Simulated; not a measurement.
# BGeCl (singlet): correlated methods under varied settings

What do other methods and options give for BGeCl (singlet) at this geometry, and how long do they take?

The runs use an electronic-structure code, Gaussian basis; the settings change from run to run.

20 further runs of the same task are left out: 9 that didn't finish, 11 set aside as unsound or not needed. Runs told in other sessions of the task aren't counted.

### 1 The geometry

The geometry is a PBE0/def2-TZVP stationary point (not a proven minimum). No spin-orbit coupling is included. The filled d shell of Ge may be among the frozen orbitals whatever the setting's name suggests.

3 atoms, charge 0, spin multiplicity 1.

Atoms are counted from 1 here; the program's logs count them from 0.

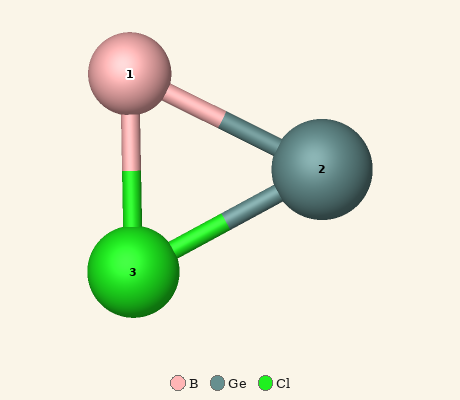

The geometry (boron pink, germanium teal, chlorine green); atoms are numbered from 1 in the order of the file.

Coordinates:

```xyz
3

B     0.0000   -1.6236   -0.6775
Ge    0.0000    0.0874    0.8048
Cl    0.0000    0.3161   -1.4425
```

### 2 NEVPT2(4,5)/cc-pVDZ

in.yaml reads:

```yaml
crystal:
  periodic: [false, false, false]
  atoms:
    - {symbol: B, position_ang: [0.000000, -1.623594, -0.677472]}
    - {symbol: Ge, position_ang: [0.000000, 0.087356, 0.804839]}
    - {symbol: Cl, position_ang: [0.000000, 0.316111, -1.442456]}
basis:
  gaussian: {orbitals: cc-pVDZ}
correlation: {method: sc_nevpt2, electrons: outside_noble_gas, active_space: {window: {electrons: 4, orbitals: 5}}}
```

Command:

```
> dft run in.yaml --threads 1 --pin off --events-out ev --progress --plain --max-ram 2393MiB
```

The log of the run:

```text
Functional definition: HF
  name "HF"
  cite "Fock, Z. Phys. 61, 126 (1930) doi:10.1007/BF01340294"
  parent pbe
  exchange = exact_x
  correlation = 0
656 factors; integrals over basis functions are off by at most 1.0e-3 eV
mean field evaluation 1: about -69643.9821 eV, gradient 9.4e0 eV
mean field evaluation 2: about -69644.0981 eV, gradient 9.8e0 eV
mean field evaluation 4: about -69644.5894 eV, gradient 1.5e0 eV
mean field evaluation 8: about -69644.6173 eV, gradient 7.5e-2 eV
mean field evaluation 16: about -69633.3803 eV, gradient 2.5e1 eV
mean field evaluation 32: about -69642.6537 eV, gradient 2.3e-1 eV
mean field evaluation 64: about -69640.8167 eV, gradient 1.7e1 eV
mean field -69644.61741392 eV, -2559.3924831442 hartree, gradient 7.0e-6 eV, S^2 0.000000; 6 other end points of the search recorded, 0 dependent functions left out; unrestricted orbitals would lower it
reference -69644.61741392 eV, -2559.3924831442 hartree; 27, 27 occupied and 32, 32 virtual orbitals, 656 factors
state -69645.97031150 eV, -2559.4422012133 hartree
state -69645.97031150 eV, -2559.4422012133 hartree; corrected -69652.25959955 eV, -2559.6733282864 hartree
state -69645.88298746 eV, -2559.4389921140 hartree
state -69645.88298746 eV, -2559.4389921140 hartree; corrected -69652.07074664 eV, -2559.6663880698 hartree
state -69645.97031150 eV, -2559.4422012133 hartree; corrected -69652.25959955 eV, -2559.6733282864 hartree
Total energy: -69652.25959955 eV, -2559.6733282864 hartree
```

It took 11 s on 1 thread of Arm Neoverse V1, shared host.

From the report: 52 determinants; active occupations 1.96, 1.87, 0.09, 0.06, 0.02.

### 3 MP2 on RHF/cc-pVDZ

in.yaml: that of step 2 with these lines changed.

```diff
@@ -8,2 +8,4 @@
   gaussian: {orbitals: cc-pVDZ}
-correlation: {method: sc_nevpt2, electrons: outside_noble_gas, active_space: {window: {electrons: 4, orbitals: 5}}}
+magnetization: {spin_polarized: false}
+correlation: {method: mp2, electrons: valence}
+accuracy: high
```

Same command.

The log of the run (excerpt; [...] marks lines left out):

```text
Functional definition: HF
  name "HF"
  cite "Fock, Z. Phys. 61, 126 (1930) doi:10.1007/BF01340294"
  parent pbe
[...]
1271 factors; integrals over basis functions are off by at most 4.4e-9 eV
[...]
mean field -69644.61757201 eV, -2559.3924889541 hartree, gradient 3.2e-8 eV, S^2 0.000000; 6 other end points of the search recorded, 0 dependent functions left out; unrestricted orbitals would lower it
15 core orbitals not correlated: weight in the atoms' cores, before any rotation towards them, 1.000 or more for the frozen orbitals, at most 0.000 for the correlated occupied ones
reference -69644.61757201 eV, -2559.3924889541 hartree; 12, 12 occupied and 32, 32 virtual orbitals, 1271 factors
second order -7.87817211 eV of doubles, -0.00000000 eV of singles
Total energy: -69652.49574412 eV, -2559.6820064392 hartree
```

Run time: 4.7 s. Hardware: 1 thread of Arm Neoverse V1, shared host.

### 4 CCSD on UHF/STO-3G

in.yaml: that of step 3 with these lines changed.

```diff
@@ -7,5 +7,5 @@
 basis:
-  gaussian: {orbitals: cc-pVDZ}
-magnetization: {spin_polarized: false}
-correlation: {method: mp2, electrons: valence}
-accuracy: high
+  gaussian: {orbitals: STO-3G}
+magnetization: {spin_polarized: true, initial_magnetization: 0}
+correlation: {method: ccsd, electrons: outside_noble_gas}
+scf: {lower_state_search: full}
```

The command is unchanged.

The log of the run (excerpt; [...] marks lines left out):

```text
Functional definition: HF
  name "HF"
  cite "Fock, Z. Phys. 61, 126 (1930) doi:10.1007/BF01340294"
  parent pbe
[...]
338 factors; integrals over basis functions are off by at most 2.9e-5 eV
[...]
mean field -68859.32611665 eV, -2530.5335602594 hartree, gradient 9.1e-7 eV, S^2 1.038211; 18 other end points of the search recorded, 0 dependent functions left out
determinant -68859.32611665 eV, -2530.5335602594 hartree, with singles and doubles -68861.49815760 eV, -2530.6133812917 hartree
determinant -68859.31292834 eV, -2530.5330755978 hartree, with singles and doubles -68861.48397298 eV, -2530.6128600167 hartree
determinant -68859.25733995 eV, -2530.5310327623 hartree, with singles and doubles -68861.50766667 eV, -2530.6137307439 hartree
determinant -68858.64705873 eV, -2530.5086053408 hartree, with singles and doubles -68861.37530273 eV, -2530.6088664587 hartree
determinant -68858.37062007 eV, -2530.4984464076 hartree, with singles and doubles -68859.96283495 eV, -2530.5569592254 hartree
[...]
determinant -68859.31292834 eV, -2530.5330755978 hartree, with singles and doubles -68861.50882974 eV, -2530.6137734856 hartree
determinant -68859.25733995 eV, -2530.5310327623 hartree, with singles and doubles -68861.53261851 eV, -2530.6146477071 hartree
determinant -68858.64705873 eV, -2530.5086053408 hartree, with singles and doubles -68861.37490250 eV, -2530.6088517504 hartree
20 core orbitals not correlated, not the lowest: weight in the atoms' cores, before any rotation towards them, 0.874 or more for the frozen orbitals, at most 0.184 for the correlated occupied ones
reference -68859.32611665 eV, -2530.5335602594 hartree; 7, 7 occupied and 5, 5 virtual orbitals, 338 factors
second order -1.34189656 eV of doubles, -0.00000000 eV of singles
cycle   1  -2.21631826 eV  change    2.4e-6 eV  update   2.6e-6
WARN: in the space of 8 natural orbitals, full CI finds another state of this spin 0.108 eV below this run's state, or below the method's energy where it doesn't find this run's state
WARN: the results are in doubt because among natural orbitals full CI differs from the method by +0.362 eV
Total energy: -68861.54243491 eV, -2530.6150084530 hartree
In doubt: among natural orbitals full CI differs from the method by +0.362 eV
```

It took 8.5 s on 1 thread of Arm Neoverse V1, shared host.

From the report: ⟨S²⟩ of the determinant 1.038 (pure singlet: 0.00); correlation -2.2163 eV; T1 0.041; largest double amplitude 0.18. The determinant of CCSD (⟨S²⟩ 1.04) is far from a pure spin state, so its energy mixes those of several spin states; that is harmless only where they are near-degenerate. The program marks this result as in doubt; its last lines say why.

### 5 MP2 on RHF/def2-SVP

in.yaml reads:

```yaml
crystal:
  periodic: [false, false, false]
  atoms:
    - {symbol: B, position_ang: [0.000000, -1.623594, -0.677472]}
    - {symbol: Ge, position_ang: [0.000000, 0.087356, 0.804839]}
    - {symbol: Cl, position_ang: [0.000000, 0.316111, -1.442456]}
basis:
  gaussian: {orbitals: def2-SVP}
magnetization: {spin_polarized: false}
correlation: {method: mp2, electrons: all}
accuracy: high
output: {forces: true}
```

Launched as before.

The log of the run (excerpt; [...] marks lines left out):

```text
Functional definition: HF
  name "HF"
  cite "Fock, Z. Phys. 61, 126 (1930) doi:10.1007/BF01340294"
  parent pbe
[...]
1232 factors; integrals over basis functions are off by at most 4.7e-9 eV
[...]
mean field -69633.48285257 eV, -2558.9832955620 hartree, gradient 9.2e-8 eV, S^2 0.000000; 7 other end points of the search recorded, 0 dependent functions left out; unrestricted orbitals would lower it
reference -69633.48285257 eV, -2558.9832955620 hartree; 27, 27 occupied and 37, 37 virtual orbitals, 1232 factors
second order -12.24509532 eV of doubles, -0.00000000 eV of singles
[...]
Total energy: -69645.72794789 eV, -2559.4332945150 hartree
Atom 0 at     0.000000    -1.623594    -0.677472 Å, force    -0.000000     0.067980     0.119493 eV/Å
Atom 1 at     0.000000     0.087356     0.804839 Å, force     0.000000    -0.135279     0.088418 eV/Å
Atom 2 at     0.000000     0.316111    -1.442456 Å, force     0.000000     0.067299    -0.207911 eV/Å
Dipole moment:     0.000000     0.445869     0.370201 e Å
```

Run time: 8 s. Hardware: 1 thread of Arm Neoverse V1, shared host.

### 6 CISD/STO-3G

in.yaml: that of step 5 with these lines changed.

```diff
@@ -7,6 +7,4 @@
 basis:
-  gaussian: {orbitals: def2-SVP}
-magnetization: {spin_polarized: false}
-correlation: {method: mp2, electrons: all}
+  gaussian: {orbitals: STO-3G}
+correlation: {active_space: {ras: {orbitals: [12, 0, 5], electrons: 24, max_holes: 2, max_particles: 2}, fixed_orbitals: true}}
 accuracy: high
-output: {forces: true}
```

The command is unchanged.

The log of the run:

```text
Functional definition: HF
  name "HF"
  cite "Fock, Z. Phys. 61, 126 (1930) doi:10.1007/BF01340294"
  parent pbe
  exchange = exact_x
  correlation = 0
495 factors; integrals over basis functions are off by at most 1.6e-8 eV
mean field evaluation 1: about -68858.1938 eV, gradient 7.5e0 eV
mean field evaluation 2: about -68858.2641 eV, gradient 7.5e0 eV
mean field evaluation 4: about -68858.6411 eV, gradient 6.7e-1 eV
mean field evaluation 8: about -68858.6472 eV, gradient 2.7e-6 eV
mean field evaluation 16: about -68855.8304 eV, gradient 1.9e0 eV
mean field evaluation 32: about -68855.8304 eV, gradient 1.9e0 eV
mean field -68858.64720816 eV, -2530.5086108325 hartree, gradient 2.9e-8 eV, S^2 0.000000; 4 other end points of the search recorded, 0 dependent functions left out
reference -68858.64720816 eV, -2530.5086108325 hartree; 27, 27 occupied and 5, 5 virtual orbitals, 495 factors
state -68861.20521524 eV, -2530.6026158589 hartree
Total energy: -68861.20521524 eV, -2530.6026158589 hartree
```

It took 0.97 s on 1 thread of Arm Neoverse V1, shared host.

From the report: 2,521 determinants.

### 7 BCCD(T) on RHF/cc-pVDZ

in.yaml reads:

```yaml
crystal:
  periodic: [false, false, false]
  atoms:
    - {symbol: B, position_ang: [0.000000, -1.623594, -0.677472]}
    - {symbol: Ge, position_ang: [0.000000, 0.087356, 0.804839]}
    - {symbol: Cl, position_ang: [0.000000, 0.316111, -1.442456]}
basis:
  gaussian: {orbitals: cc-pVDZ}
magnetization: {spin_polarized: false}
correlation: {method: bccd_t, electrons: outside_noble_gas}
accuracy: high
output: {forces: true}
```

The command is unchanged.

The log of the run (excerpt; [...] marks lines left out):

```text
Functional definition: HF
  name "HF"
  cite "Fock, Z. Phys. 61, 126 (1930) doi:10.1007/BF01340294"
  parent pbe
[...]
1271 factors; integrals over basis functions are off by at most 4.4e-9 eV
[...]
mean field -69644.61757201 eV, -2559.3924889541 hartree, gradient 3.2e-8 eV, S^2 0.000000; 6 other end points of the search recorded, 0 dependent functions left out; unrestricted orbitals would lower it
determinant -69644.61757201 eV, -2559.3924889541 hartree, with singles and doubles -69653.12479331 eV, -2559.7051235705 hartree
determinant -69642.65772569 eV, -2559.3204659303 hartree, with singles and doubles -69651.81887891 eV, -2559.6571321016 hartree
20 core orbitals not correlated: weight in the atoms' cores, before any rotation towards them, 0.999 or more for the frozen orbitals, at most 0.001 for the correlated occupied ones
reference -69644.61757201 eV, -2559.3924889541 hartree; 7, 7 occupied and 32, 32 virtual orbitals, 1271 factors
second order -7.40134581 eV of doubles, -0.00000000 eV of singles
cycle   1  -8.48639624 eV  change    2.1e-2 eV  update   1.1e-2
[...]
cycle  25  -8.48511561 eV  change  -8.1e-10 eV  update   1.3e-9
perturbative correction -0.36700925 eV, -0.0134873413 hartree
[...]
Total energy: -69653.46969687 eV, -2559.7177985427 hartree
Atom 0 at     0.000000    -1.623594    -0.677472 Å, force     0.000000    -0.633315    -0.055061 eV/Å
Atom 1 at     0.000000     0.087356     0.804839 Å, force     0.000000     0.182563     0.791263 eV/Å
Atom 2 at     0.000000     0.316111    -1.442456 Å, force    -0.000000     0.450752    -0.736202 eV/Å
Dipole moment:     0.000000     0.367697     0.377731 e Å
```

Run time: 16 s. Hardware: 1 thread of Arm Neoverse V1, shared host.

From the report: correlation -8.8521 eV; largest double amplitude 0.07.

### 8 NEVPT2(10,7)/STO-3G

in.yaml reads:

```yaml
crystal:
  periodic: [false, false, false]
  atoms:
    - {symbol: B, position_ang: [0.000000, -1.623594, -0.677472]}
    - {symbol: Ge, position_ang: [0.000000, 0.087356, 0.804839]}
    - {symbol: Cl, position_ang: [0.000000, 0.316111, -1.442456]}
basis:
  gaussian: {orbitals: STO-3G}
correlation: {method: sc_nevpt2, electrons: outside_noble_gas, active_space: {window: {electrons: 10, orbitals: 7}}}
scf: {lower_state_search: off}
```

Same command.

The log of the run (excerpt; [...] marks lines left out):

```text
Functional definition: HF
  name "HF"
  cite "Fock, Z. Phys. 61, 126 (1930) doi:10.1007/BF01340294"
  parent pbe
[...]
338 factors; integrals over basis functions are off by at most 2.9e-5 eV
[...]
mean field -68858.64705873 eV, -2530.5086053408 hartree, gradient 1.8e-6 eV, S^2 0.000000; 0 other end points of the search recorded, 0 dependent functions left out
reference -68858.64705873 eV, -2530.5086053408 hartree; 27, 27 occupied and 5, 5 virtual orbitals, 338 factors
state -68859.66204899 eV, -2530.5459055450 hartree
state -68859.66204899 eV, -2530.5459055450 hartree; corrected -68860.57965021 eV, -2530.5796267680 hartree
Total energy: -68860.57965021 eV, -2530.5796267680 hartree
Checks for a lower state left out: stability, starts, cluster_reference, orbital_swaps, neighbouring_geometries, increment
```

Wall time 1 s (1 thread of Arm Neoverse V1, shared host).

From the report: 221 determinants; active occupations 2.00, 2.00, 1.99, 1.95, 1.94, 0.06, 0.05.

### 9 CISD/cc-pVDZ

in.yaml reads:

```yaml
crystal:
  periodic: [false, false, false]
  atoms:
    - {symbol: B, position_ang: [0.000000, -1.623594, -0.677472]}
    - {symbol: Ge, position_ang: [0.000000, 0.087356, 0.804839]}
    - {symbol: Cl, position_ang: [0.000000, 0.316111, -1.442456]}
basis:
  gaussian: {orbitals: cc-pVDZ}
correlation: {active_space: {ras: {orbitals: [12, 0, 32], electrons: 24, max_holes: 2, max_particles: 2}, fixed_orbitals: true}}
```

The command is unchanged.

The log of the run:

```text
Functional definition: HF
  name "HF"
  cite "Fock, Z. Phys. 61, 126 (1930) doi:10.1007/BF01340294"
  parent pbe
  exchange = exact_x
  correlation = 0
656 factors; integrals over basis functions are off by at most 1.0e-3 eV
mean field evaluation 1: about -69643.9821 eV, gradient 9.4e0 eV
mean field evaluation 2: about -69644.0981 eV, gradient 9.8e0 eV
mean field evaluation 4: about -69644.5894 eV, gradient 1.5e0 eV
mean field evaluation 8: about -69644.6173 eV, gradient 7.5e-2 eV
mean field evaluation 16: about -69633.3803 eV, gradient 2.5e1 eV
mean field evaluation 32: about -69642.6537 eV, gradient 2.3e-1 eV
mean field evaluation 64: about -69640.8167 eV, gradient 1.7e1 eV
mean field -69644.61741392 eV, -2559.3924831442 hartree, gradient 7.0e-6 eV, S^2 0.000000; 6 other end points of the search recorded, 0 dependent functions left out
reference -69644.61741392 eV, -2559.3924831442 hartree; 27, 27 occupied and 32, 32 virtual orbitals, 656 factors
state -69652.47825847 eV, -2559.6813638532 hartree
Total energy: -69652.47825847 eV, -2559.6813638532 hartree
```

Wall time 8.5 s (1 thread of Arm Neoverse V1, shared host).

From the report: 109,117 determinants.

### 10 CCSD(T) on UHF/cc-pVDZ

in.yaml: that of step 9 with these lines changed.

```diff
@@ -8,2 +8,4 @@
   gaussian: {orbitals: cc-pVDZ}
-correlation: {active_space: {ras: {orbitals: [12, 0, 32], electrons: 24, max_holes: 2, max_particles: 2}, fixed_orbitals: true}}
+magnetization: {spin_polarized: true, initial_magnetization: 0}
+correlation: {method: ccsd_t, electrons: outside_noble_gas}
+scf: {lower_state_search: full}
```

Launched as before.

The log of the run (excerpt; [...] marks lines left out):

```text
Functional definition: HF
  name "HF"
  cite "Fock, Z. Phys. 61, 126 (1930) doi:10.1007/BF01340294"
  parent pbe
[...]
656 factors; integrals over basis functions are off by at most 1.0e-3 eV
[...]
mean field -69645.24414987 eV, -2559.4155152657 hartree, gradient 2.5e-6 eV, S^2 1.066109; 25 other end points of the search recorded, 0 dependent functions left out
determinant -69645.24414987 eV, -2559.4155152657 hartree, with singles and doubles -69653.15150424 eV, -2559.7061051789 hartree
determinant -69645.15915572 eV, -2559.4123917884 hartree, with singles and doubles -69653.14877695 eV, -2559.7060049528 hartree
determinant -69644.61741392 eV, -2559.3924831442 hartree, with singles and doubles -69653.12481426 eV, -2559.7051243402 hartree
determinant -69644.08721248 eV, -2559.3729986009 hartree, with singles and doubles -69651.65942537 eV, -2559.6512722919 hartree
[...]
determinant -69642.19624902 eV, -2559.3035069755 hartree, with singles and doubles -69650.38440968 eV, -2559.6044163297 hartree
determinant -69645.24414987 eV, -2559.4155152657 hartree, with singles and doubles -69653.15931820 eV, -2559.7063923368 hartree
determinant -69645.15915572 eV, -2559.4123917884 hartree, with singles and doubles -69653.18183819 eV, -2559.7072199311 hartree
determinant -69644.61741392 eV, -2559.3924831442 hartree, with singles and doubles -69653.12522357 eV, -2559.7051393823 hartree
20 core orbitals not correlated: weight in the atoms' cores, before any rotation towards them, 0.999 or more for the frozen orbitals, at most 0.001 for the correlated occupied ones
reference -69645.15915572 eV, -2559.4123917884 hartree; 7, 7 occupied and 32, 32 virtual orbitals, 656 factors
second order -6.84022623 eV of doubles, -0.00000000 eV of singles
cycle   1  -8.02268019 eV  change    2.3e-6 eV  update   5.0e-6
perturbative correction -0.33488247 eV, -0.0123067039 hartree
Total energy: -69653.51671838 eV, -2559.7195265512 hartree
```

It took 44 s on 1 thread of Arm Neoverse V1, shared host.

From the report: ⟨S²⟩ of the determinant 1.082 (pure singlet: 0.00); correlation -8.3576 eV; T1 0.065; largest double amplitude 0.05. The determinant of CCSD(T) (⟨S²⟩ 1.08) is far from a pure spin state, so its energy mixes those of several spin states; high orders of coupled cluster remove much of that, low ones don't.

### 11 All runs side by side

 † marks a result that the program doubts.

```tsv
level	correlated	functions	energy (eV)	time
NEVPT2(4,5)/cc-pVDZ	outside noble gas	59	-69652.2596	11 s
MP2 on RHF/cc-pVDZ	valence	59	-69652.4957	4.7 s
CCSD on UHF/STO-3G †	outside noble gas	32	-68861.5424	8.5 s
MP2 on RHF/def2-SVP	all	64	-69645.7279	8 s
CISD/STO-3G	valence	32	-68861.2052	0.97 s
BCCD(T) on RHF/cc-pVDZ	outside noble gas	59	-69653.4697	16 s
NEVPT2(10,7)/STO-3G	outside noble gas	32	-68860.5797	1 s
CISD/cc-pVDZ	valence	59	-69652.4783	8.5 s
CCSD(T) on UHF/cc-pVDZ	outside noble gas	59	-69653.5167	44 s
```

### 12 What came out

| quantity | value |
| --- | --- |
| runs | 9 |
| quickest | CISD/STO-3G, 0.97 s |
| slowest | CCSD(T) on UHF/cc-pVDZ, 44 s |

What this shows: Total energies in different bases, with other cores or another treatment of relativity can't be set against each other. «valence» and «outside noble gas» are the program's key words; the logs give how many orbitals each freezes, and for Ga to Kr the 3d shell needn't follow the word's plain sense. CCSD(T) on UHF/cc-pVDZ took 45 times as long as CISD/STO-3G; the jobs differ in more than the method.
